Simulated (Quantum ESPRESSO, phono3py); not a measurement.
# MgO (Fm-3m): thermal conductivity from displaced supercells

Wanted: κ(T) of MgO with its sensitivity to mesh, solver and scattering.

Measurements to reproduce:
- thermal conductivity 60 W/m/K near room temperature (given in “Combining the AFLOW GIBBS and Elastic Libraries to efficiently and robustly screen thermo-mechanical properties of solids”, 2017, arXiv:1611.05714)
- thermal conductivity 60 W/m/K near room temperature (given in “Predicting the lattice thermal conductivity of solids by solving the Boltzmann transport equation: AFLOW - AAPL an automated, accurate and efficient framework”, 2017, arXiv:1611.05481)

Method: DFT LDA, scalar-relativistic, plane waves, GBRV ultrasoft pseudopotentials, in the first sound run; inputs show where later runs differ, in Quantum ESPRESSO 7.5 and phono3py 4.10.0.

The database entry behind the starting cell differs from later determinations by our own check (about 0.1 % long), so it need not match the best structure at ambient conditions.

## (1) The structure

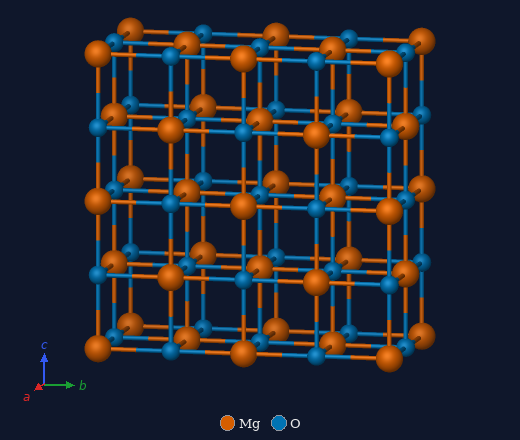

Start, viewed slightly off an axis; magnesium orange, oxygen blue. 1×2×2 cells are drawn. This picture shows the conventional cell, with its axes. Some periodic images of atoms are drawn too.

## (2) A first coarse run

Before spending time, one coarse run tells the gap and the pressure of the starting cell.

probe.in reads:

```
&CONTROL
  calculation = 'scf'
  prefix      = 'x'
  outdir      = './tmp'
  pseudo_dir  = './pseudo'
  tprnfor     = .true.
  tstress     = .true.
  verbosity   = 'high'
/
&SYSTEM
  ibrav       = 0
  nat         = 2
  ntyp        = 2
  ecutwfc     = 45.0
  ecutrho     = 270.0
  occupations = 'smearing'
  smearing    = 'gaussian'
  degauss     = 0.01
/
&ELECTRONS
  conv_thr         = 1.0d-07
  mixing_beta      = 0.7
  electron_maxstep = 100
/
ATOMIC_SPECIES
 Mg     24.3050  Mg.upf
 O      15.9990  O.upf
CELL_PARAMETERS angstrom
     0.000000000    2.108500000    2.108500000
     2.108500000    0.000000000    2.108500000
     2.108500000    2.108500000    0.000000000
ATOMIC_POSITIONS crystal
 Mg     0.000000000   0.000000000   0.000000000
 O      0.500000000   0.500000000   0.500000000
K_POINTS automatic
 8 8 8 0 0 0
```

Launch:

```console
$ OMP_NUM_THREADS=1 mpirun -n 8 pw.x -nk 8 -in probe.in > probe.out
```

Log:

```text
Program PWSCF v.7.5

     This program is part of the open-source Quantum ESPRESSO suite
     for quantum simulation of materials; please cite
         "P. Giannozzi et al., J. Phys.:Condens. Matter 21 395502 (2009);
         "P. Giannozzi et al., J. Phys.:Condens. Matter 29 465901 (2017);
         "P. Giannozzi et al., J. Chem. Phys. 152 154105 (2020);
     in publications or presentations arising from this work. More details at

     Message from routine setup:
     using ibrav=0 with symmetry is DISCOURAGED, use correct ibrav instead

     G-vector sticks info
     --------------------
     sticks:   dense  smooth     PW     G-vecs:    dense   smooth      PW
     Sum         583     385    121                 9409     5065     941

     Using Slab Decomposition

     bravais-lattice index     =            0
     lattice parameter (alat)  =       5.6349  a.u.
     unit-cell volume          =     126.5166 (a.u.)^3
     number of atoms/cell      =            2
     number of atomic types    =            2
     number of electrons       =        16.00
     number of Kohn-Sham states=           12
     kinetic-energy cutoff     =      45.0000  Ry
     charge density cutoff     =     270.0000  Ry
     scf convergence threshold =      1.0E-07
     mixing beta               =       0.7000
     number of iterations used =            8  plain     mixing
     Exchange-correlation= SLA  PZ   NOGX NOGC
                           (   1   1   0   0   0   0   0)

     celldm(1)=   5.634916  celldm(2)=   0.000000  celldm(3)=   0.000000
     celldm(4)=   0.000000  celldm(5)=   0.000000  celldm(6)=   0.000000

     crystal axes: (cart. coord. in units of alat)
               a(1) = (   0.000000   0.707107   0.707107 )
               a(2) = (   0.707107   0.000000   0.707107 )
               a(3) = (   0.707107   0.707107   0.000000 )

     reciprocal axes: (cart. coord. in units 2 pi/alat)
               b(1) = ( -0.707107  0.707107  0.707107 )
               b(2) = (  0.707107 -0.707107  0.707107 )
               b(3) = (  0.707107  0.707107 -0.707107 )

     PseudoPot. # 1 for Mg read from file:
     ./pseudo/Mg.upf
     Pseudo is Ultrasoft, Zval = 10.0
     Using radial grid of  821 points,  7 beta functions with:
                l(1) =   0
                l(2) =   0
                l(3) =   0
                l(4) =   1
                l(5) =   1
                l(6) =   2
                l(7) =   2
     Q(r) pseudized with  8 coefficients,  rinner =    1.200   1.200   1.200
                                                       1.200   1.200

     PseudoPot. # 2 for O  read from file:
     ./pseudo/O.upf
     Pseudo is Ultrasoft + core correction, Zval =  6.0
     Using radial grid of  737 points,  5 beta functions with:
                l(1) =   0
                l(2) =   0
                l(3) =   1
                l(4) =   1
                l(5) =   2
     Q(r) pseudized with  8 coefficients,  rinner =    0.900   0.900   0.900
                                                       0.900   0.900

     atomic species   valence    mass     pseudopotential
     Mg               10.00    24.30500     Mg( 1.00)
     O                 6.00    15.99900     O ( 1.00)

     48 Sym. Ops., with inversion, found

                                    s                        frac. trans.

      isym =  1     identity

 cryst.   s( 1) = (     1          0          0      )
                  (     0          1          0      )
                  (     0          0          1      )

 cart.    s( 1) = (  1.0000000 -0.0000000  0.0000000 )
                  ( -0.0000000  1.0000000  0.0000000 )
                  ( -0.0000000  0.0000000  1.0000000 )

      isym =  2     180 deg rotation - cart. axis [0,0,1]

 cryst.   s( 2) = (     0          1         -1      )
                  (     1          0         -1      )
                  (     0          0         -1      )

 cart.    s( 2) = ( -1.0000000  0.0000000  0.0000000 )
                  (  0.0000000 -1.0000000  0.0000000 )
                  (  0.0000000 -0.0000000  1.0000000 )

      isym =  3     180 deg rotation - cart. axis [0,1,0]

 cryst.   s( 3) = (     0         -1          1      )
                  (     0         -1          0      )
                  (     1         -1          0      )

 cart.    s( 3) = ( -1.0000000 -0.0000000 -0.0000000 )
                  (  0.0000000  1.0000000 -0.0000000 )
                  (  0.0000000  0.0000000 -1.0000000 )

      isym =  4     180 deg rotation - cart. axis [1,0,0]

 cryst.   s( 4) = (    -1          0          0      )
                  (    -1          0          1      )
                  (    -1          1          0      )

 cart.    s( 4) = (  1.0000000  0.0000000 -0.0000000 )
                  ( -0.0000000 -1.0000000 -0.0000000 )
                  ( -0.0000000 -0.0000000 -1.0000000 )

      isym =  5     180 deg rotation - cart. axis [1,1,0]

 cryst.   s( 5) = (    -1          0          1      )
[...]
cart.    s( 5) = ( -0.0000000  1.0000000 -0.0000000 )
[...]
isym =  6     180 deg rotation - cart. axis [1,-1,0]

 cryst.   s( 6) = (     0         -1          0      )
[...]
cart.    s( 6) = (  0.0000000 -1.0000000 -0.0000000 )
[...]
isym =  7      90 deg rotation - cart. axis [0,0,-1]

 cryst.   s( 7) = (     0          1          0      )
[...]
cart.    s( 7) = (  0.0000000  1.0000000  0.0000000 )
[...]
isym =  8      90 deg rotation - cart. axis [0,0,1]

 cryst.   s( 8) = (     1          0         -1      )
[...]
cart.    s( 8) = ( -0.0000000 -1.0000000  0.0000000 )
[...]
isym =  9     180 deg rotation - cart. axis [1,0,1]

 cryst.   s( 9) = (    -1          1          0      )
[...]
cart.    s( 9) = (  0.0000000  0.0000000  1.0000000 )
[...]
isym = 10     180 deg rotation - cart. axis [-1,0,1]

 cryst.   s(10) = (     0          0         -1      )
[...]
cart.    s(10) = ( -0.0000000  0.0000000 -1.0000000 )
[...]
isym = 11      90 deg rotation - cart. axis [0,1,0]

 cryst.   s(11) = (     0          0          1      )
[...]
cart.    s(11) = ( -0.0000000 -0.0000000  1.0000000 )
[...]
isym = 12      90 deg rotation - cart. axis [0,-1,0]

 cryst.   s(12) = (     1         -1          0      )
[...]
cart.    s(12) = (  0.0000000 -0.0000000 -1.0000000 )
[...]
occupation numbers
[...]
k =-0.1768-0.3536 0.3536 (   636 PWs)   bands (ev):

[...]
occupation numbers
[...]
k =-0.0884-0.2652 0.2652 (   637 PWs)   bands (ev):

[...]
occupation numbers
[...]
k = 0.0000-0.1768 0.1768 (   648 PWs)   bands (ev):

[...]
occupation numbers
[...]
k = 0.3536 0.0000 0.0000 (   649 PWs)   bands (ev):

[...]
occupation numbers
[...]
k = 0.4419 0.0884-0.0884 (   639 PWs)   bands (ev):

[...]
occupation numbers
[...]
k =-0.1768-0.5303 0.5303 (   649 PWs)   bands (ev):

[...]
occupation numbers
[...]
k =-0.0884-0.4419 0.4419 (   649 PWs)   bands (ev):

[...]
occupation numbers
[...]
k = 0.0000-0.3536 0.3536 (   636 PWs)   bands (ev):

[...]
k = 0.5303-0.0000 0.0000 (   640 PWs)   bands (ev):

[...]
k =-0.0884-0.6187 0.6187 (   650 PWs)   bands (ev):

[...]
k = 0.0000-0.5303 0.5303 (   660 PWs)   bands (ev):

[...]
k =-0.7071 0.0000 0.0000 (   636 PWs)   bands (ev):

[...]
k = 0.3536 0.1768 0.0000 (   642 PWs)   bands (ev):

[...]
occupation numbers
[...]
k =-0.2652-0.4419 0.6187 (   648 PWs)   bands (ev):

[...]
occupation numbers
[...]
k =-0.1768-0.3536 0.5303 (   648 PWs)   bands (ev):

[...]
occupation numbers
[...]
k =-0.1768-0.5303 0.7071 (   652 PWs)   bands (ev):

[...]
occupation numbers
[...]
k =-0.0884-0.4419 0.6187 (   652 PWs)   bands (ev):

   -64.0480 -31.5357 -31.5159 -31.4973  -7.9153   3.8767   4.9042   6.0211
    17.8079  18.9002  19.6572  23.7310

     occupation numbers
     1.0000   1.0000   1.0000   1.0000   1.0000   1.0000   1.0000   1.0000
     0.0000   0.0000   0.0000   0.0000

          k = 0.0000-0.3536 0.5303 (   653 PWs)   bands (ev):

   -64.0485 -31.5330 -31.5193 -31.4923  -7.9586   3.9925   4.6950   6.2171
    17.9758  18.9369  19.8258  23.7737

     occupation numbers
     1.0000   1.0000   1.0000   1.0000   1.0000   1.0000   1.0000   1.0000
     0.0000   0.0000   0.0000   0.0000

          k =-0.7071 0.1768-0.0000 (   642 PWs)   bands (ev):

   -64.0475 -31.5411 -31.5087 -31.5029  -7.8923   3.6066   5.4988   5.8298
    17.2210  17.9783  19.9513  24.4401

     occupation numbers
     1.0000   1.0000   1.0000   1.0000   1.0000   1.0000   1.0000   1.0000
     0.0000   0.0000   0.0000   0.0000

          k =-0.7071 0.3536 0.0000 (   648 PWs)   bands (ev):

   -64.0476 -31.5248 -31.5248 -31.5039  -7.8583   4.4359   4.4359   5.6156
    18.8596  18.8596  19.2698  22.6655

     occupation numbers
     1.0000   1.0000   1.0000   1.0000   1.0000   1.0000   1.0000   1.0000
     0.0000   0.0000   0.0000   0.0000

     the Fermi energy is     9.9950 ev

!    total energy              =    -157.62323208 Ry
     estimated scf accuracy    <          7.3E-10 Ry
     smearing contrib. (-TS)   =      -0.00000000 Ry
     internal energy E=F+TS    =    -157.62323208 Ry

     The total energy is F=E-TS. E is the sum of the following terms:
     one-electron contribution =     -87.13970068 Ry
     hartree contribution      =      48.05121675 Ry
     xc contribution           =     -23.87901364 Ry
     ewald contribution        =     -94.65573450 Ry

     convergence has been achieved in   7 iterations

     Forces acting on atoms (cartesian axes, Ry/au):

     atom    1 type  1   force =    -0.00000000    0.00000000   -0.00000000
     atom    2 type  2   force =     0.00000000   -0.00000000    0.00000000
     The non-local contrib.  to forces
     atom    1 type  1   force =     0.00000000    0.00000000    0.00000000
     atom    2 type  2   force =    -0.00000000   -0.00000000    0.00000000
     The ionic contribution  to forces
     atom    1 type  1   force =    -0.00000000   -0.00000000   -0.00000000
     atom    2 type  2   force =    -0.00000000    0.00000000   -0.00000000
     The local contribution  to forces
     atom    1 type  1   force =    -0.00000000   -0.00000000   -0.00000000
     atom    2 type  2   force =     0.00000000    0.00000000    0.00000000
     The core correction contribution to forces
     atom    1 type  1   force =     0.00000000    0.00000000    0.00000000
     atom    2 type  2   force =     0.00000000    0.00000000    0.00000000
     The Hubbard contrib.    to forces
     atom    1 type  1   force =     0.00000000    0.00000000    0.00000000
     atom    2 type  2   force =     0.00000000    0.00000000    0.00000000
     The SCF correction term to forces
     atom    1 type  1   force =    -0.00000000   -0.00000000   -0.00000000
     atom    2 type  2   force =     0.00000000    0.00000000   -0.00000000

     Total force =     0.000000     Total SCF correction =     0.000000

     Computing stress (Cartesian axis) and pressure

          total   stress  (Ry/bohr**3)                   (kbar)     P=      -62.54
  -0.00042514   0.00000000   0.00000000          -62.54        0.00        0.00
  -0.00000000  -0.00042514  -0.00000000           -0.00      -62.54       -0.00
   0.00000000  -0.00000000  -0.00042514            0.00       -0.00      -62.54

     kinetic stress (kbar)  24008.19      0.00      0.00
                                0.00  24008.19      0.00
                                0.00      0.00  24008.19

     local   stress (kbar)  -3527.45     -0.00      0.00
                               -0.00  -3527.45      0.00
                                0.00      0.00  -3527.45

     nonloc. stress (kbar)   6228.00      0.00      0.00
                                0.00   6228.00      0.00
                                0.00      0.00   6228.00

     hartree stress (kbar)  18623.59     -0.00      0.00
                               -0.00  18623.59      0.00
                                0.00      0.00  18623.59

     exc-cor stress (kbar)  -8388.23      0.00      0.00
                                0.00  -8388.23      0.00
                                0.00      0.00  -8388.23

     corecor stress (kbar)   -320.17      0.00      0.00
                                0.00   -320.17     -0.00
                                0.00     -0.00   -320.17

     ewald   stress (kbar) -36686.47      0.00      0.00
                                0.00 -36686.47      0.00
                                0.00      0.00 -36686.47

     hubbard stress (kbar)      0.00      0.00      0.00
                                0.00      0.00      0.00
                                0.00      0.00      0.00

     DFT-D   stress (kbar)      0.00      0.00      0.00
[...]
XDM     stress (kbar)      0.00      0.00      0.00
[...]
dft-nl  stress (kbar)      0.00      0.00      0.00
                                0.00      0.00      0.00
                                0.00      0.00      0.00

     TS-vdW  stress (kbar)      0.00      0.00      0.00
                                0.00      0.00      0.00
                                0.00      0.00      0.00

     MDB     stress (kbar)      0.00      0.00      0.00
                                0.00      0.00      0.00
                                0.00      0.00      0.00

     3D-RISM stress (kbar)      0.00      0.00      0.00
                                0.00      0.00      0.00
                                0.00      0.00      0.00

     Writing all to output data dir ./tmp/x.save/ :
     XML data file, charge density, pseudopotentials, collected wavefunctions

   JOB DONE.
```

The job ended after 2.1 s (8 MPI ranks of Arm Neoverse N1, shared host).

Numbers from this step:

- volume per atom: 9.374 Å³
- pressure: -6.254 GPa
- gap on the k-mesh: 4.646 eV

The start is under -6.3 GPa at this level and looks like an insulator or semiconductor on this mesh.

(Part 1 of 10 ends here.)

[Logs are printed without paths, hosts, clocks, repeated set-up lines and the standing remarks that a program may print on its own settings, such as how far it seeks lower states.]

[Hosts, paths, dates, database ids (printed as entryN), source tags and the programs' standing remarks are cut or masked in the printed files.]

[A step with changed settings may run another functional than the one named; its input shows which.]

[Of the runs on displaced cells, only some may be shown.]
